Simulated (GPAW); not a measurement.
# GaP: what the settings do to the optical spectrum

Settings are changed, step by step, from a base run on GaP.

Method: DFT, PBE, plane-wave PAW (GPAW data sets), scalar-relativistic, RPA, optical limit, in GPAW 26.7.0.

**1. Starting point**

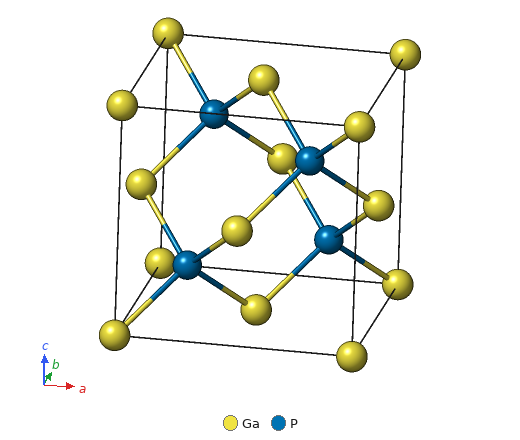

The starting structure, seen slightly off an axis (gallium yellow, phosphorus blue). This picture shows the conventional cell, with its axes. Bonds to atoms that aren't drawn are left out. Some periodic images of atoms are drawn too.

As a file:

```xyz
2
Lattice="0.0000 2.7252 2.7252 2.7252 0.0000 2.7252 2.7252 2.7252 0.0000" Properties=species:S:1:pos:R:3 pbc="T T T"
Ga    0.0000    0.0000    0.0000
P     4.0879    4.0879    4.0879
```

**2. Bands for the response**

The response needs many more empty bands than the density does.

This step: DFT, PBE, plane-wave PAW (GPAW data sets), scalar-relativistic, bands at fixed density (GPAW 26.7.0).

nscf.py

```python
from ase.dft.bandgap import bandgap
from gpaw import GPAW, FermiDirac

calc = GPAW('gs.gpw').fixed_density(kpts={'size': (13, 13, 13), 'gamma': True}, nbands=34, convergence={'bands': 28},
                                    occupations=FermiDirac(0.001), txt='nscf.txt')
print('gap (eV)', bandgap(calc, output=None)[0])
print('direct gap (eV)', bandgap(calc, direct=True, output=None)[0])
print('top band over the Fermi level (eV)', min(calc.get_eigenvalues(kpt=k)[27] for k in range(len(calc.get_ibz_k_points()))) - calc.get_fermi_level())
calc.write('full.gpw', mode='all')
```

Started as:

```
> OMP_NUM_THREADS=1 python nscf.py
```

Numbers of over 12 decimals in the logs are rounded to 6 here.

Log:

```text
Diagonalizing LCAO Hamiltonian
Converting LCAO to pw mode
convergence criteria:
- Maximum integral of absolute [eigenst]ate change: 4e-08 eV^2 / valence electron
maximum number of iterations: 150

SCF iterations
|iter     |      energy | eigst |  dens |
|iter:   1||             | +3.62 |       |
|iter:   2||             | +1.86 |       |
|iter:   3||             | -0.20 |       |
[...]
|iter:   7||             | -6.36 |       |
|iter:   8||             | -7.21 |       |
|iter:   9||             | -7.92c|       |
SCF steps: 9
  __  _  _
 | _ |_)|_||  |
 |__||  | ||/\| - 26.7.0

Versions:
  Python: 3.12.14
  ASE:    3.29.0
  Numpy:  2.5.5
  Scipy:  1.18.1
  Libxc:  7.0.0

Input parameters:
  mode=PW(ecut=550.0),
  convergence={'bands': 28},
  gpts=array([21, 21, 21]),
  kpts=MonkhorstPack(size=(13, 13, 13), gamma=True),
  maxiter=150,
  nbands=34,
  occupations=Occupations(name='fermi-dirac', width=0.001, fixmagmom=False),
  parallel={},
  xc=XC(name='PBE')

--- standard output ---
gap (eV) 1.633598
direct gap (eV) 1.894894
top band over the Fermi level (eV) 28.831290
```

The job ended after 61 s (1 thread of Arm Neoverse V1, shared host; peak memory 0.21 GiB).

This step gave:

- gap on the k-mesh: 1.634 eV
- direct gap on the mesh: 1.895 eV

**3. Dielectric function, RPA**

Local fields let the induced charge screen the field inside the cell, which as a rule lowers ε, most along directions where the density is uneven.

This step: DFT, PBE, plane-wave PAW (GPAW data sets), scalar-relativistic, RPA, optical limit (GPAW 26.7.0).

df.py

```python
from gpaw.response.df import DielectricFunction

df = DielectricFunction('full.gpw', frequencies={'type': 'nonlinear', 'domega0': 0.03, 'omega2': 8},
                        ecut=70,
                        eta=0.12,
                        nbands=28,
                        txt='df.txt')
for direction in ['x']:
    df.get_dielectric_function(xc='RPA', direction=direction, filename=f'df_{direction}.csv')
```

Started as:

```
> OMP_NUM_THREADS=1 python df.py
```

Log:

```text
Using integrator: PointIntegrator
NonLinearFrequencyDescriptor(from 0.000 to 46.548 eV, 456 points)
Nonperiodic BCs:  [False False False]
Using integrator: PointIntegrator
NonLinearFrequencyDescriptor(from 0.000 to 46.548 eV, 456 points)
Nonperiodic BCs:  [False False False]

Calculating chi0 body with:
    Ground state adapter containing:
    Number of spins: 1
    Number of kpoints: 2197
    Number of irreducible kpoints: 84
    Number of completely occupied states: 4
    Number of partially occupied states: 4

    Linear response parametrization:
    q_c: [0.0, 0.0, 0.0]
[...]
Calculating chi0 optical extensions with:
    Ground state adapter containing:
    Number of spins: 1
    Number of kpoints: 2197
    Number of irreducible kpoints: 84
    Number of completely occupied states: 4
    Number of partially occupied states: 4

    Linear response parametrization:
    Number of frequency points: 456
    Planewave cutoff: 70.0
    Number of bands: 28
    Number of planewaves: 59
    Broadening (eta): 0.12
Integrating chi0 head and wings.

Symmetries of q_c:
    Direct symmetries (Uq -> q): 24
    Indirect symmetries (TUq -> q): 24
In total 48 allowed symmetries.

84 groups of equivalent kpoints. 96.176604% reduction.

Integral kind: spectral function wings
```

It took 7.9 s on 1 thread; peak memory 0.27 GiB.

Numbers from this step:

```
electronic dielectric constant ε∞, mean over x, y and z (by symmetry where fewer were run) : 9.401
main peak of Im epsilon, first axis                                                        : 4.462 eV
```

The Im ε, E ∥ x has structure finer than the step of the table below, so its rows give means over 0.5 eV, whole bins alone (the curve runs from 0 to 14.0 eV). Peaks (eV: height): 2.86: 10.1, 4.47: 21.8, 5.08: 19.6, 6.66: 8.99.

Values under the direct gap are tails of Lorentzian lines. Table of Im ε, E ∥ x by photon energy; means over each step:

```
photon energy (eV)  Im ε, E ∥ x
               0.5       0.0629
               1.0        0.147
               1.5        0.338
               2.0        0.950
               2.5         3.13
               3.0         8.45
               3.5         9.95
               4.0         13.9
               4.5         18.1
               5.0         17.1
               5.5         9.84
               6.0         7.74
               6.5         7.57
               7.0         4.87
               7.5         3.55
               8.0         2.71
               8.5         2.45
               9.0         2.37
               9.5         1.86
              10.0         1.69
              10.5         1.44
              11.0         1.21
              11.5        0.993
              12.0        0.812
              12.5        0.740
              13.0        0.597
              13.5        0.545
```

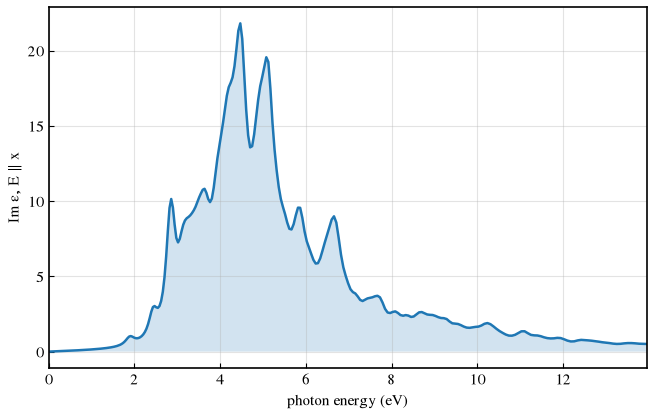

Im ε, E ∥ x, plotted against photon energy.

**4. Scissors of 0.25 eV**

The gap is opened by hand; the transitions move up and the static response falls.

df.py: that of step 3 with these lines changed.

```diff
@@ -6,2 +6,3 @@
                         nbands=28,
+                        eshift=0.25,
                         txt='df.txt')
```

Started as:

```
> OMP_NUM_THREADS=1 python df.py
```

Log:

```text
Using integrator: PointIntegrator
NonLinearFrequencyDescriptor(from 0.000 to 46.548 eV, 456 points)
Nonperiodic BCs:  [False False False]
Using integrator: PointIntegrator
NonLinearFrequencyDescriptor(from 0.000 to 46.548 eV, 456 points)
Nonperiodic BCs:  [False False False]

Calculating chi0 body with:
    Ground state adapter containing:
    Number of spins: 1
    Number of kpoints: 2197
    Number of irreducible kpoints: 84
    Number of completely occupied states: 4
    Number of partially occupied states: 4

    Linear response parametrization:
    q_c: [0.0, 0.0, 0.0]
[...]
Calculating chi0 optical extensions with:
    Ground state adapter containing:
    Number of spins: 1
    Number of kpoints: 2197
    Number of irreducible kpoints: 84
    Number of completely occupied states: 4
    Number of partially occupied states: 4

    Linear response parametrization:
    Number of frequency points: 456
    Planewave cutoff: 70.0
    Number of bands: 28
    Number of planewaves: 59
    Broadening (eta): 0.12
Integrating chi0 head and wings.

Symmetries of q_c:
    Direct symmetries (Uq -> q): 24
    Indirect symmetries (TUq -> q): 24
In total 48 allowed symmetries.

84 groups of equivalent kpoints. 96.176604% reduction.

Integral kind: spectral function wings
```

It took 7.8 s on 1 thread; peak memory 0.27 GiB.

This step gave:

```
electronic dielectric constant ε∞, mean over x, y and z (by symmetry where fewer were run) : 8.964
main peak of Im epsilon, first axis                                                        : 4.710 eV
```

The Im ε has structure finer than the step of the table below, so its rows give means over 0.5 eV, whole bins alone (the curve runs from 0 to 14.0 eV). Peaks (eV: height): base run 2.86: 10.1, 4.47: 21.8, 5.08: 19.6, 6.66: 8.99; scissors of 0.25 eV 3.10: 10.1, 4.70: 21.8, 5.32: 19.5, 6.87: 8.94.

The runs together. The Im ε by photon energy; means over each step:

```
photon energy (eV)  base run  scissors of 0.25 eV
               0.5    0.0629               0.0510
               1.0     0.147                0.115
               1.5     0.338                0.224
               2.0     0.950                0.669
               2.5      3.13                 1.68
               3.0      8.45                 6.33
               3.5      9.95                 8.82
               4.0      13.9                 11.1
               4.5      18.1                 18.1
               5.0      17.1                 16.3
               5.5      9.84                 14.6
               6.0      7.74                 8.75
               6.5      7.57                 6.64
               7.0      4.87                 7.17
               7.5      3.55                 3.71
               8.0      2.71                 3.26
               8.5      2.45                 2.48
               9.0      2.37                 2.50
               9.5      1.86                 2.14
              10.0      1.69                 1.69
              10.5      1.44                 1.73
              11.0      1.21                 1.18
              11.5     0.993                 1.18
              12.0     0.812                0.911
              12.5     0.740                0.745
              13.0     0.597                0.692
              13.5     0.545                0.546
```

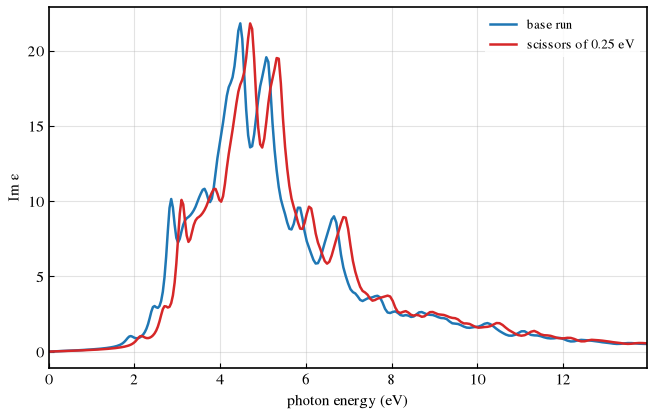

Im ε against photon energy.

ε∞ goes from 9.40 to 8.96 and the main peak goes from 4.46 to 4.71 eV, at about the same cost with the bands' step included (this step alone took 7.8 s, against 7.9 s).

**5. Scissors of 0.5 eV**

A scissors shift moves all empty bands up rigidly, as a cheap stand-in for the quasiparticle correction.

df.py: that of step 4 with these lines changed.

```diff
@@ -6,3 +6,3 @@
                         nbands=28,
-                        eshift=0.25,
+                        eshift=0.5,
                         txt='df.txt')
```

Started as:

```
> OMP_NUM_THREADS=1 python df.py
```

Log:

```text
Using integrator: PointIntegrator
NonLinearFrequencyDescriptor(from 0.000 to 46.548 eV, 456 points)
Nonperiodic BCs:  [False False False]
Using integrator: PointIntegrator
NonLinearFrequencyDescriptor(from 0.000 to 46.548 eV, 456 points)
Nonperiodic BCs:  [False False False]

Calculating chi0 body with:
    Ground state adapter containing:
    Number of spins: 1
    Number of kpoints: 2197
    Number of irreducible kpoints: 84
    Number of completely occupied states: 4
    Number of partially occupied states: 4

    Linear response parametrization:
    q_c: [0.0, 0.0, 0.0]
[...]
Calculating chi0 optical extensions with:
    Ground state adapter containing:
    Number of spins: 1
    Number of kpoints: 2197
    Number of irreducible kpoints: 84
    Number of completely occupied states: 4
    Number of partially occupied states: 4

    Linear response parametrization:
    Number of frequency points: 456
    Planewave cutoff: 70.0
    Number of bands: 28
    Number of planewaves: 59
    Broadening (eta): 0.12
Integrating chi0 head and wings.

Symmetries of q_c:
    Direct symmetries (Uq -> q): 24
    Indirect symmetries (TUq -> q): 24
In total 48 allowed symmetries.

84 groups of equivalent kpoints. 96.176604% reduction.

Integral kind: spectral function wings
```

Wall time 7.9 s (1 thread); peak memory 0.27 GiB.

This step gave:

| Property | Result |
| --- | --- |
| electronic dielectric constant ε∞, mean over x, y and z (by symmetry where fewer were run) | 8.574 |
| main peak of Im epsilon, first axis | 4.963 eV |

The Im ε has structure finer than the step of the table below, so its rows give means over 1 eV, whole bins alone (the curve runs from 0 to 14.0 eV). Peaks (eV: height): base run 2.9: 10.1, 4.5: 21.8, 5.1: 19.6, 6.7: 8.99; scissors of 0.5 eV 3.3: 10.0, 5.0: 21.8, 5.6: 19.6, 7.2: 9.04.

The runs together. The Im ε by photon energy; means over each step:

```
photon energy (eV)  base run  scissors of 0.5 eV
                 1     0.156              0.0960
                 2      1.17               0.454
                 3      7.56                4.01
                 4      14.6                9.96
                 5      15.4                17.2
                 6      7.67                11.7
                 7      5.43                6.93
                 8      2.86                3.50
                 9      2.31                2.50
                10      1.70                1.92
                11      1.17                1.46
                12     0.822                1.05
                13     0.615               0.723
```

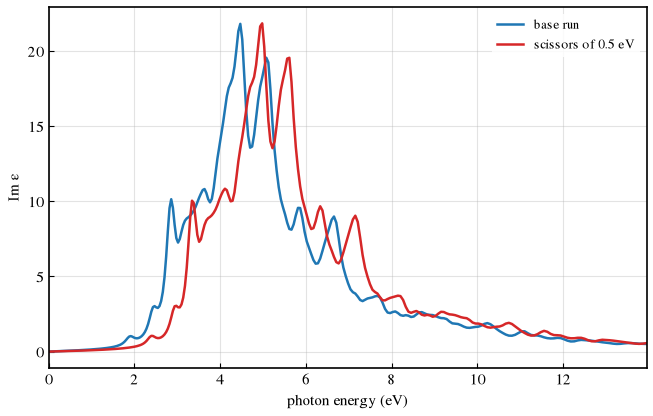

Im ε against photon energy.

ε∞ goes from 9.40 to 8.57 and the main peak goes from 4.46 to 4.96 eV, at about the same cost with the bands' step included (this step alone took 7.9 s, against 7.9 s).

**6. Scissors of 0.75 eV**

df.py: that of step 5 with these lines changed.

```diff
@@ -6,3 +6,3 @@
                         nbands=28,
-                        eshift=0.5,
+                        eshift=0.75,
                         txt='df.txt')
```

Started as:

```
> OMP_NUM_THREADS=1 python df.py
```

Log:

```text
Using integrator: PointIntegrator
NonLinearFrequencyDescriptor(from 0.000 to 46.548 eV, 456 points)
Nonperiodic BCs:  [False False False]
Using integrator: PointIntegrator
NonLinearFrequencyDescriptor(from 0.000 to 46.548 eV, 456 points)
Nonperiodic BCs:  [False False False]

Calculating chi0 body with:
    Ground state adapter containing:
    Number of spins: 1
    Number of kpoints: 2197
    Number of irreducible kpoints: 84
    Number of completely occupied states: 4
    Number of partially occupied states: 4

    Linear response parametrization:
    q_c: [0.0, 0.0, 0.0]
[...]
Calculating chi0 optical extensions with:
    Ground state adapter containing:
    Number of spins: 1
    Number of kpoints: 2197
    Number of irreducible kpoints: 84
    Number of completely occupied states: 4
    Number of partially occupied states: 4

    Linear response parametrization:
    Number of frequency points: 456
    Planewave cutoff: 70.0
    Number of bands: 28
    Number of planewaves: 59
    Broadening (eta): 0.12
Integrating chi0 head and wings.

Symmetries of q_c:
    Direct symmetries (Uq -> q): 24
    Indirect symmetries (TUq -> q): 24
In total 48 allowed symmetries.

84 groups of equivalent kpoints. 96.176604% reduction.

Integral kind: spectral function wings
```

Run time: 7.8 s. Hardware: 1 thread; peak memory 0.27 GiB.

Numbers from this step:

| Quantity | Value |
| --- | --- |
| electronic dielectric constant ε∞, mean over x, y and z (by symmetry where fewer were run) | 8.223 |
| main peak of Im epsilon, first axis | 5.212 eV |

The Im ε has structure finer than the step of the table below, so its rows give means over 1 eV, whole bins alone (the curve runs from 0 to 14.0 eV). Peaks (eV: height): base run 2.9: 10.1, 4.5: 21.8, 5.1: 19.6, 6.7: 8.99; scissors of 0.75 eV 3.6: 10.1, 5.2: 21.9, 5.8: 19.5, 7.4: 9.02.

The runs together. The Im ε by photon energy; means over each step:

```
photon energy (eV)  base run  scissors of 0.75 eV
                 1     0.156               0.0788
                 2      1.17                0.270
                 3      7.56                 2.06
                 4      14.6                 9.24
                 5      15.4                 16.1
                 6      7.67                 13.5
                 7      5.43                 7.72
                 8      2.86                 4.26
                 9      2.31                 2.61
                10      1.70                 2.15
                11      1.17                 1.59
                12     0.822                 1.12
                13     0.615                0.790
```

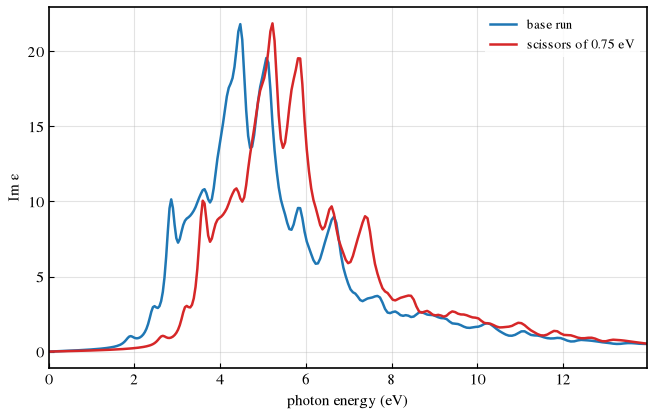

Im ε, plotted against photon energy.

ε∞ goes from 9.40 to 8.22 and the main peak goes from 4.46 to 5.21 eV, at about the same cost with the bands' step included (this step alone took 7.8 s, against 7.9 s).

**7. Scissors of 1 eV**

df.py: that of step 6 with these lines changed.

```diff
@@ -6,3 +6,3 @@
                         nbands=28,
-                        eshift=0.75,
+                        eshift=1,
                         txt='df.txt')
```

Started as:

```
> OMP_NUM_THREADS=1 python df.py
```

Log:

```text
Using integrator: PointIntegrator
NonLinearFrequencyDescriptor(from 0.000 to 46.548 eV, 456 points)
Nonperiodic BCs:  [False False False]
Using integrator: PointIntegrator
NonLinearFrequencyDescriptor(from 0.000 to 46.548 eV, 456 points)
Nonperiodic BCs:  [False False False]

Calculating chi0 body with:
    Ground state adapter containing:
    Number of spins: 1
    Number of kpoints: 2197
    Number of irreducible kpoints: 84
    Number of completely occupied states: 4
    Number of partially occupied states: 4

    Linear response parametrization:
    q_c: [0.0, 0.0, 0.0]
[...]
Calculating chi0 optical extensions with:
    Ground state adapter containing:
    Number of spins: 1
    Number of kpoints: 2197
    Number of irreducible kpoints: 84
    Number of completely occupied states: 4
    Number of partially occupied states: 4

    Linear response parametrization:
    Number of frequency points: 456
    Planewave cutoff: 70.0
    Number of bands: 28
    Number of planewaves: 59
    Broadening (eta): 0.12
Integrating chi0 head and wings.

Symmetries of q_c:
    Direct symmetries (Uq -> q): 24
    Indirect symmetries (TUq -> q): 24
In total 48 allowed symmetries.

84 groups of equivalent kpoints. 96.176604% reduction.

Integral kind: spectral function wings
```

Run time: 7.8 s. Hardware: 1 thread; peak memory 0.27 GiB.

Numbers from this step:

```
electronic dielectric constant ε∞, mean over x, y and z (by symmetry where fewer were run) : 7.907
main peak of Im epsilon, first axis                                                        : 5.461 eV
```

(Continued in part 2 of 2.)

[Machine, clock and banner lines and Python warnings are left out of the logs.]

[Logs are printed without paths, hosts, clocks, repeated set-up lines and the standing remarks that a program may print on its own settings, such as how far it seeks lower states.]

[Hosts, paths, dates, database ids (printed as entryN), source tags and the programs' standing remarks are cut or masked in the printed files.]
